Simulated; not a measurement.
# Single-point calculation, with input and output: NiO2

NiO2 (C2/m, 3 atoms in the cell), computed with DFT PBE+U, scalar-relativistic, plane waves, PAW, Ueff = 6.2 eV on Ni d, spin-polarised.

The structure derives from an entry of the Crystallography Open Database. Figures and captions count atoms from 1; the log counts them from 0 in places.

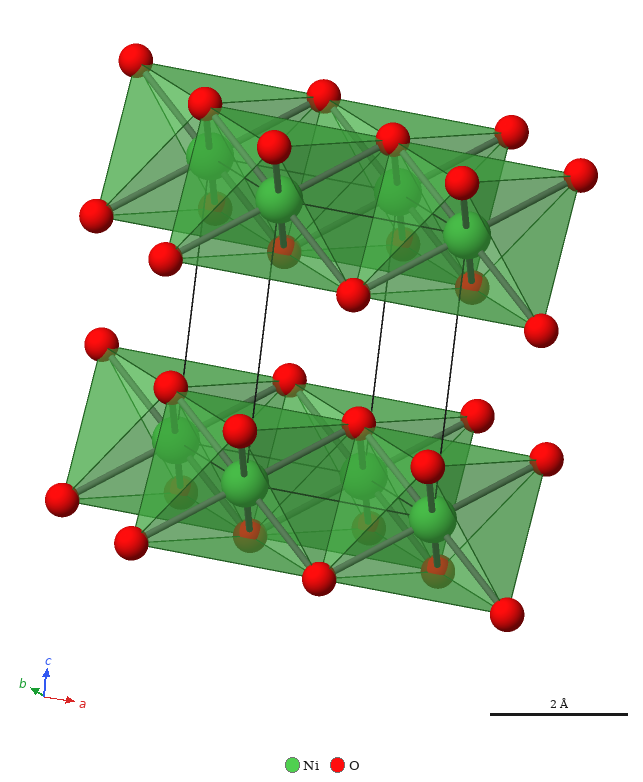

Figure 1. The structure as given in the input (polyhedral view of the reduced cell, seen slightly off an axis; polyhedra are completed across the faces of the cell). An atom can appear more than once, as a periodic image.

## The input
```yaml
crystal:
  lattice:
    - [2.4376995568, -1.4070497442, 0.0]
    - [2.4376995568, 1.4070497442, 0.0]
    - [-1.6073197078, 0.0, 4.5253091771]
  atoms:
    - { symbol: Ni, position: [0.0, 0.0, 0.0], spin: 4.0 }
    - { symbol: O, position: [0.738, 0.738, 0.231] }
    - { symbol: O, position: [0.262, 0.262, 0.769] }
basis:
  ecutwfc: 420
  ecutrho_ratio: 4
kpoints:
  mp_grid: { grid: [10, 10, 6] }
hamiltonian:
  xc: pbe
  hubbard: { sites: [{ species: Ni, l: d, u_eff: 6.2 }] }
scf:
  occupations: { method: gaussian, width: 0.05 }
  lower_state_search: "off"
output:
  forces: true
  stress: true
  eigenvalues: true
  populations: true
  hubbard: { sites: [{ species: Ni, l: d }] }
magnetization:
  spin_polarized: true
checkpoint:
  read: start.run
  write: ck
  compress: false
  write_wavefunctions: false
  write_every: 100000
```

Launch command:
```bash
dft run input.yaml --threads 4 --pin off --max-ram 8192MiB --backend cpu --events-out ev --progress --plain --runs-dir out
```

## Output
```
Ni: projections on atomic orbitals take those of the free atom [Ne] 3s2 3p6 3d8 4s2, of charge +0.00 (hamiltonian.pseudopotentials.projection_atoms); the dataset's partial waves leave at most 1.6e-6 of an orbital's norm unspanned inside its sphere
O: projections on atomic orbitals take those of the free atom [He] 2s2 2p4, of charge +0.00 (hamiltonian.pseudopotentials.projection_atoms); the dataset's partial waves leave at most 1.9e-8 of an orbital's norm unspanned inside its sphere
Engine: dft, aarch64-unknown-linux-gnu
Pseudopotentials: kind: paw
Pseudopotential: Ni, paw, valence charge 18, recommended cutoff 420 eV (normal), Ni.paw
Pseudopotential: O, paw, valence charge 6, recommended cutoff 420 eV (normal), O.paw
Functional definition: PBE
  parameter kappa = 0.804
  parameter beta = 0.06672455060314922
  exchange = pbe_x(kappa = kappa, mu = beta*pi^2/3)
  correlation = pbe_c(beta = beta)
Crystal: 3 atoms, lattice volume = 31.043 Å³
Basis set: ecut = 420 eV, 613 PW (Γ), exchange–correlation on 40×40×72 points (8 copies of the dense FFT grid, shifted against one another)
Bands: 21, of which v1, the nominal top of the filled ones, is band 15 counted from 1 (14 counted from 0)
Symmetry: 4 space group operations
Space group: C2/m (ITA 12), of the structure as read, at distance tolerance 3.1e-5 Å
Magnetic group: BNS 12.58 (UNI 65), of the structure as read, at distance tolerance 3.1e-5 Å
k-points: 172 of 600
Non-local potential: Ni, projectors of the file, l = 0: 3, l = 1: 2, l = 2: 3, l = 3: 1
Non-local potential: O, projectors of the file, l = 0: 2, l = 1: 2, l = 2: 1
PAW form: soft (Blöchl's): semilocal exchange-correlation on the pseudo side does not see the compensation charge
PAW one-centre angular grid: Ni, 590 points (default); XC on 64 Gauss nodes
PAW one-centre angular grid: O, 110 points (default); XC on 64 Gauss nodes
Initial density: read from a saved state, or passed on in memory by an earlier SCF of this step, an earlier step, the calling program or the single point that the run made first
Stability of the state it starts from, as read at its close in the collinear treatment: not read negative (Ritz values of 1 − χ₀K, real part plus size of imaginary part, from 0.14 to 0.16, by its mixing steps under the symmetry group of the SCF that read it); its run was given moments
Starting moments: Σ|m| = 4 μB on 1 of 3 sites; this step starts from the density that it was given
Initial wavefunctions: pseudopotential atomic-orbital guess
Functional: x = pbe(κ = 0.804, μ = 0.2195149727645171), c = pbe(β = 0.06672455060314922)
iter 1 solved again at ethr=1.18e-7 eV; its pass at ethr=3.10e-3 eV (dr2=3.53e-5 eV) is discarded
SCF iter   1: F=—  HF=-6968.377926 eV  |F-HF|=—  |Δ(HF+E_count)|=         —  Δρ=5.04e-4 (↑5.04e-4 ↓1.23e-5)  dr2=3.55e-5  dr2_m=1.79e-5  M=0.000 μB ∫|m|=1.449 μB  β_m=0.30  ethr=1.18e-7  ⟨swp⟩=3.4  Hψ=51053  notcnv=0
preconditioner: auto → none  [insulator: Δε(μ)=0.076 eV  Ē_g=16.048 eV  σ=0.050 eV  W_gap=0.69  n_scr=8 (ndim 8)  ℏωp=31.3 eV  f_vac=0.141  D(μ)=0.07/eV (n_scr^D=0)  ε∞_Penn≈4.8]
SCF iter   2: F=—  HF=-6968.377931 eV  |F-HF|=—  |Δ(HF+E_count)|=   5.43e-6  Δρ=3.47e-4 (↑2.95e-4 ↓3.47e-4)  dr2=5.44e-5  dr2_m=1.05e-5  M=0.000 μB ∫|m|=1.449 μB  β_m=0.28  ethr=1.18e-7  ⟨swp⟩=2.4  Hψ=10238  notcnv=0
SCF iter   3: F=—  HF=-6968.377929 eV  |F-HF|=—  |Δ(HF+E_count)|=   2.11e-6  Δρ=3.65e-4 (↑3.65e-4 ↓2.91e-5)  dr2=2.09e-5  dr2_m=1.06e-5  M=0.000 μB ∫|m|=1.450 μB  β_m=0.15  ethr=1.18e-7  ⟨swp⟩=2.5  Hψ=10337  notcnv=0
SCF iter   4: F=—  HF=-6968.377931 eV  |F-HF|=—  |Δ(HF+E_count)|=   1.27e-6  Δρ=2.50e-4 (↑2.50e-4 ↓7.57e-5)  dr2=4.62e-6  dr2_m=7.27e-6  M=0.000 μB ∫|m|=1.451 μB  β_m=0.27  ethr=6.96e-8  ⟨swp⟩=1.0  Hψ=7224  notcnv=0
SCF iter   5: F=—  HF=-6968.377936 eV  |F-HF|=—  |Δ(HF+E_count)|=   5.96e-6  Δρ=1.41e-4 (↑1.41e-4 ↓9.11e-5)  dr2=8.53e-7  dr2_m=3.50e-6  M=0.000 μB ∫|m|=1.453 μB  β_m=0.24  ethr=1.54e-8  ⟨swp⟩=1.5  Hψ=9112  notcnv=0
SCF iter   6: F=—  HF=-6968.377942 eV  |F-HF|=—  |Δ(HF+E_count)|=   5.98e-6  Δρ=6.83e-5 (↑6.37e-5 ↓6.83e-5)  dr2=1.12e-7  dr2_m=1.17e-6  M=0.000 μB ∫|m|=1.458 μB  β_m=0.49  ethr=2.84e-9  ⟨swp⟩=2.0  Hψ=11540  notcnv=0
SCF iter   7: F=—  HF=-6968.377945 eV  |F-HF|=—  |Δ(HF+E_count)|=   2.98e-6  Δρ=4.81e-5 (↑3.71e-5 ↓4.81e-5)  dr2=6.38e-8  dr2_m=4.86e-7  M=0.000 μB ∫|m|=1.463 μB  β_m=0.75  ethr=3.33e-10  ⟨swp⟩=6.5  Hψ=33686  notcnv=0
iter 8 did not close the SCF: its close was put off for a magnetic moment that had not settled (scf_convergence_deferred on its scf_iter line)
SCF iter   8: F=-6968.377946 eV  HF=-6968.377946 eV  |F-HF|=1.69e-8  |Δ(HF+E_count)|=   5.96e-7  Δρ=1.42e-5 (↑1.04e-5 ↓1.42e-5)  dr2=4.33e-8  dr2_m=2.62e-8  M=0.000 μB ∫|m|=1.465 μB  β_m=0.87  ethr=2.13e-10  ⟨swp⟩=5.2  Hψ=30481  notcnv=0
iter 9 did not close the SCF: its close was put off for a magnetic moment that had not settled (scf_convergence_deferred on its scf_iter line)
SCF iter   9: F=-6968.377946 eV  HF=-6968.377946 eV  |F-HF|=2.28e-9  |Δ(HF+E_count)|=   4.99e-8  Δρ=6.35e-6 (↑5.33e-6 ↓6.35e-6)  dr2=9.31e-9  dr2_m=7.42e-9  M=0.000 μB ∫|m|=1.465 μB  β_m=0.94  ethr=1.44e-10  ⟨swp⟩=2.9  Hψ=25691  notcnv=0
SCF iter  10: F=-6968.377946 eV  HF=-6968.377946 eV  |F-HF|=3.11e-9  |Δ(HF+E_count)|=   2.15e-8  Δρ=3.44e-6 (↑3.39e-6 ↓3.44e-6)  dr2=7.37e-9  dr2_m=2.20e-9  M=0.000 μB ∫|m|=1.465 μB  ethr=3.10e-11  ⟨swp⟩=2.0  Hψ=25629  notcnv=0
SCF 1 converged in 10 iterations: F = -6968.377946 eV  dr2 = 7.37e-9
  greatest PAW one-centre occupation: 1.000 electrons in one spin orbital (limit 2), on the Ni atom at site 0 (counted from 0), in its partial waves of l = 1
```

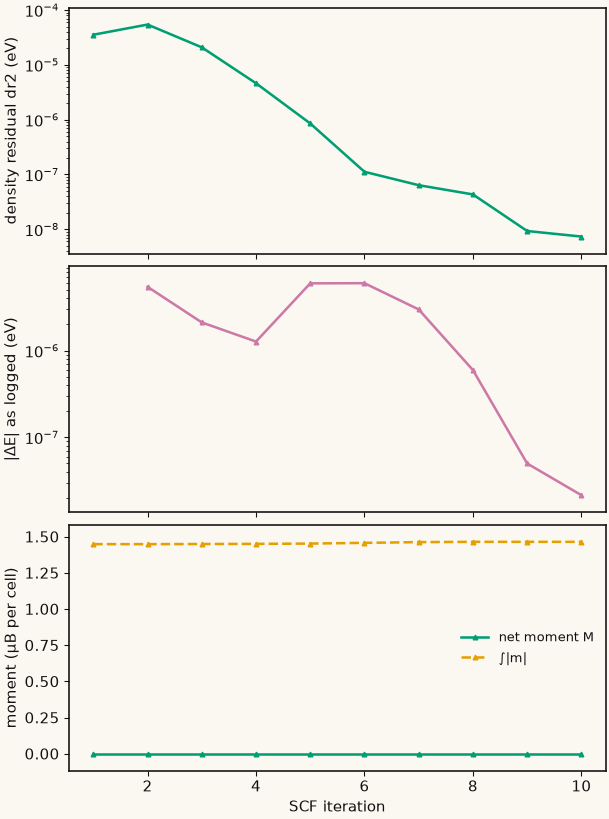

Figure 2. Convergence of the self-consistent field: density residual dr2, size of the energy change and magnetic moment against the SCF iteration. The residual falls almost steadily, with no more than small rises. The net moment stays at 0.0 μB per cell.

```
SCF converged after 10 iterations
Magnetization: 0.0000 μB (15.0000 up, 15.0000 down)
Absolute magnetization: 1.4641 μB (∫|ρ↑−ρ↓|, with the PAW one-centre terms)
Spin contamination: 0.3096 ħ² per cell (⟨S²⟩ above its minimum at these occupations)
Per-site moments (μB) at R_I (Å): [(0.6918894952882777, 0.7929387996229055), (-0.3236200922756126, 0.7929387996229055), (-0.3236200922756127, 0.7929387996229055)]
Free energy (F): -6968.377946 eV
Harris-Foulkes:  -6968.377946 eV  (|F-HF|=3.11e-9)
Internal energy: -6968.377843 eV  (E = F + TS)
E sigma→0 (E₀):  -6968.377895 eV
Entropy (-TS):   -0.000103 eV (-0.034 meV/atom)
Fermi energy:    7.361061 eV
--- Per-component energies (eV) ---
  E_band       = -508.293216
  E_kinetic    = 620.023302
  E_local      = -5710.052706  (includes V_loc(G=0)·N_el)
  E_nonlocal   = 725.686273
  E_hartree    = 2374.908706
  E_xc         = -229.571966
  E_vxc        = -293.894790  (∫ρ·V_xc dr)
  E_hubbard    = 2.728289  (on-site DFT+U / exact-exchange correction)
  E_vhub       = -19.961106  (the Hubbard potential's part of the band-sum identity)
  E_paw        = -1936.536271  (= ΣΔE_a)
  E_vpaw       = -579.912678  (= ΣTr[D̂ρ^β])
  E_aug_tail   = 0.005041  (compensation charges beyond the density's cutoff)
  E_ewald      = -2815.568510
  E_smearing   = -0.000103  (= −TS)
  E_closure    = -0.000000  (closes the sum)
  Σ components = -6968.377946   (vs F -6968.377946, Δ=0.00e0)
--- Forces (eV/Å), atoms counted from 1 ---
  atom   1  Ni     0.00000000     0.00000000     0.00000000
  atom   2  O      0.23033313     0.00000000    -1.24943136
  atom   3  O     -0.23033313     0.00000000     1.24943136
  max |Σ_I F_I| component: 0.00e0 eV/Å
--- Stress (GPa, compression-positive) ---
       -1.993173       0.000000       2.436467
        0.000000      -0.304187       0.000000
        2.436530       0.000000      -9.662965
  P = ⅓ Tr σ = -3.9868 GPa (-39.868 kbar)
--- Band table (eV; the first three rows and the last of 344) ---
  k-point 0 ↑: bands = ["-96.7968", "-57.1800", "-57.1707", "-57.0541", "-11.3782", "-9.3593", "0.4494", "1.2688", "1.3131", "2.6640", "2.7005", "5.2199", "6.8171", "6.8967", "7.3026", "8.7172", "8.8608", "14.7919", "18.3711", "23.0392", "26.8594"]
  k-point 1 ↑: bands = ["-96.7969", "-57.1800", "-57.1707", "-57.0541", "-11.3279", "-9.4418", "0.5839", "1.2707", "1.3159", "2.6667", "2.7028", "5.2467", "6.7884", "6.8751", "7.0211", "8.7326", "8.8826", "15.1451", "18.3069", "23.0283", "26.9636"]
  k-point 2 ↑: bands = ["-96.7969", "-57.1800", "-57.1707", "-57.0541", "-11.2138", "-9.6186", "0.8688", "1.2745", "1.3215", "2.6721", "2.7076", "5.3613", "6.4066", "6.7325", "6.8324", "8.7622", "8.9246", "15.9616", "18.0274", "23.0617", "27.1898"]
  k-point 171 ↓: bands = ["-95.8660", "-56.3001", "-56.2999", "-56.1390", "-10.1613", "-10.0896", "0.3475", "2.2782", "2.8300", "2.9344", "4.1419", "4.4823", "5.0645", "5.1422", "5.2144", "9.5933", "9.9650", "19.5997", "20.1113", "22.0950", "23.9053"]
Occupation matrices written to [file]
--- Löwdin populations: 3 sites ---
  site symbol       q [e]    m [muB]
     0     Ni     16.7628     0.7318
     1      O      6.5601    -0.3712
     2      O      6.5601    -0.3712
  spilling = 0.003902 (of n_electrons = 30.000000)
--- Occupation matrices: 1 shell (run DFT+U table (all-electron-ortho-atomic); ε = 3.71e-3) ---
  Ni0 d_3D: site group C2h (2/m)
  Ni0 d_3D up     Tr n = 4.4610  λ = 0.731 0.751 0.992 0.994 0.994  [yz 0.64 (Eg 1.00) Bg(1.00) | xz 0.62 (Eg 1.00) Ag(1.00) | 3× z2 0.33 (T2g 1.00) Ag(0.67)]
  Ni0 d_3D dn     Tr n = 3.7383  λ = 0.365 0.381 0.997 0.997 0.998  [xz 0.65 (Eg 1.00) Ag(1.00) | yz 0.67 (Eg 1.00) Bg(1.00) | 3× z2 0.33 (T2g 1.00) Ag(0.67)]
  Tr n, λ and their labels are of the run-group-symmetrised matrices; stabiliser: 4 of 8 elements of G0×{1,Θ} (closed), max defect 1.2e-15 at τ = 7.9e-4
```

## File populations.tsv
```
# site	symbol	l	j	q_up	q_dn
# orbitals = lowdin
# n_electrons = 30.000000
# spilling = 0.003902
# projection_atom_Ni: [Ne] 3s2 3p6 3d8 4s2
# projection_atom_O: [He] 2s2 2p4
0	Ni	0_3S	-	0.998251	0.998338
0	Ni	0_4S	-	0.248309	0.231954
0	Ni	1_3P	-	2.999388	2.999454
0	Ni	2_3D	-	4.501365	3.785730
1	O	0_2S	-	0.949046	0.940259
1	O	1_2P	-	2.145391	2.525373
2	O	0_2S	-	0.949046	0.940259
2	O	1_2P	-	2.145391	2.525373
```

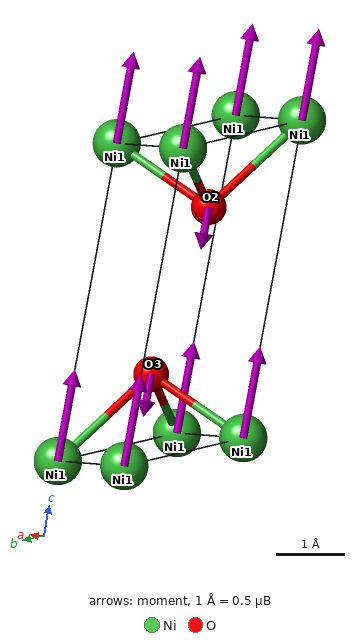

Figure 3. Magnetic moments of the sites as pink arrows (ball-and-stick view of the reduced cell, seen at an oblique angle; atoms are numbered from 1 in the order of the input); small moments hardly show. The run is collinear, so the axis drawn is arbitrary. Site moments: Ni1 (0.69 μB); O2, O3 (−0.32 μB). They are counted near the atoms and needn't add up to the moment of the cell.

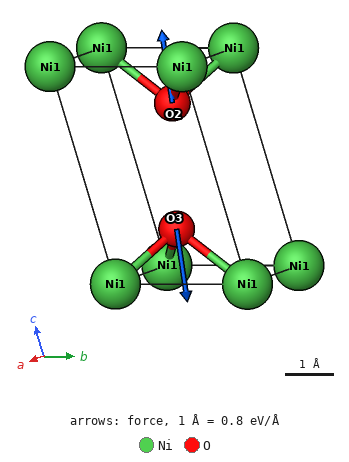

Figure 4. Forces on the atoms as blue arrows (ball-and-stick view of the reduced cell, seen at an oblique angle; atoms are numbered from 1 in the order of the input). The largest act on O2, O3 (1.27 eV/Å). The geometry is not a stationary point of this energy.

## Key numbers

- outcome: converged
- space group (tolerance 0.01 Å): C2/m (12)
- electrons treated: 30
- free energy: −6968.3779 eV
- Fermi energy: 7.361 eV
- gap on the k-point mesh: 0.07 eV
- net moment of the cell: 0.00 μB
- integrated absolute moment: 1.46 μB
- pressure: −3.99 GPa
- largest force (length of the vector): 1.270 eV/Å
- hardware: 4 threads of Arm Neoverse V2, 24 GiB of memory available, shared host
- wall time: 5.6 s (CPU time 21 s)
- peak memory: 0.49 GiB
